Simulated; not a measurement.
Consider MnGa4, space group Im-3m.

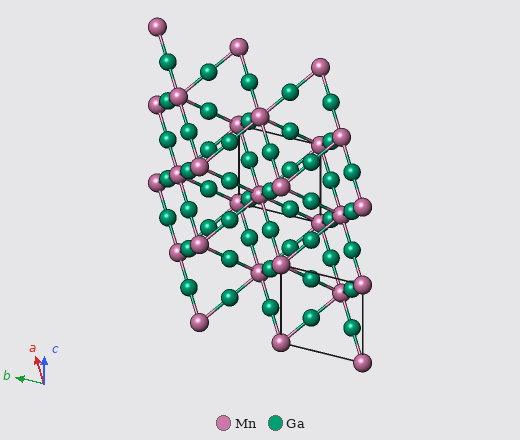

The structure (manganese pink, gallium teal). 1×2×2 cells are drawn. Some periodic images of atoms are drawn too.

```xyz
10
Lattice="-5.5437 5.5437 5.5437 0.0000 0.0000 5.5437 0.0000 5.5437 0.0000" Properties=species:S:1:pos:R:3 pbc="T T T"
Mn    0.0000    0.0000    0.0000
Mn   -2.7719    2.7719    2.7719
Ga   -4.1578    6.9297    4.1578
Ga   -1.3859    4.1578    1.3859
Ga   -4.1578    4.1578    6.9297
Ga   -1.3859    1.3859    4.1578
Ga   -1.3859    1.3859    1.3859
Ga   -4.1578    4.1578    4.1578
Ga   -4.1578    6.9297    6.9297
Ga   -1.3859    4.1578    4.1578
```

Method: PBEsol; plane-wave spin-polarised DFT, collinear, default PAW files, self-consistent single point. Run with cutoff 420 eV, 5×10×10 k-mesh, Fermi-Dirac occupations, smearing width 0.15 eV, initial order antiferro q=(1/2,1/2,1/2) +-, supercell matrix ([2, 0, 0], [1, 1, 0], [1, 0, 1]), start orbitals atoms, starting moments 3.5 -3.5 0 0 0 0 0 0 0 0 μB. Functional: PBEsol. The cell is a computed entry of a database, at its computed volume; whether it is the phase that this substance takes at low temperature was not checked, so the results belong to this structure alone.

**Question.** Predict the site moment.

Opposed moments of equal size cancel, so the cell has no net moment. Symmetry leaves 2 kinds of site among the 10 atoms, and equivalent atoms carry values of equal size. Of the site moment by atom, the largest in size is 0.865 μB, on Mn1.

Site moment by atom:

| atom | site moment (μB) |
| --- | --- |
| Mn1 | 0.865 |
| Mn2 | -0.865 |
| Ga3 | 0.000 |
| Ga4 | 0.000 |
| Ga5 | 0.000 |
| Ga6 | 0.000 |
| Ga7 | 0.000 |
| Ga8 | 0.000 |
| Ga9 | 0.000 |
| Ga10 | 0.000 |

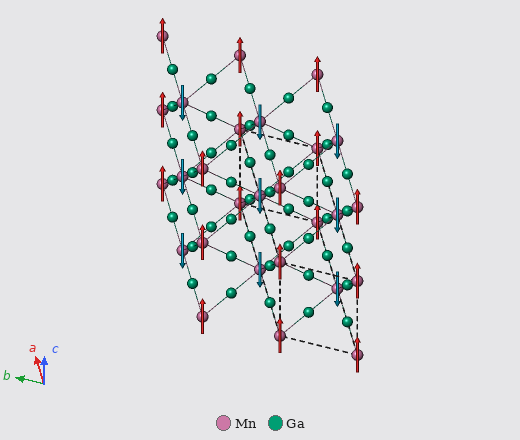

Site moment as arrows, the longest 0.865 μB. Up and down stand for the sign. Arrows give size and sign along the axis of quantisation, drawn up and down the page. The two directions have two colours. 1×2×2 cells are drawn.

Cost of the run (SCF, PBEsol, spin-polarised, MnGa4, 10 atoms, k-mesh 5×10×10, cutoff 420 eV): 8 s of wall time on 8 threads of Arm Neoverse V2, shared host.

[Logs and program files are shortened in this print: banners, set-up blocks, solver, clock and traceback lines can be left out without a mark of their own.]

[Logs are printed without paths, hosts, clocks, repeated set-up lines and the standing remarks that a program may print on its own settings, such as how far it seeks lower states.]

[Hosts, paths, dates, database ids (printed as entryN), source tags and the programs' standing remarks are cut or masked in the printed files.]

[Where a cell is said to come from a database of computed structures, the database is the Materials Project.]
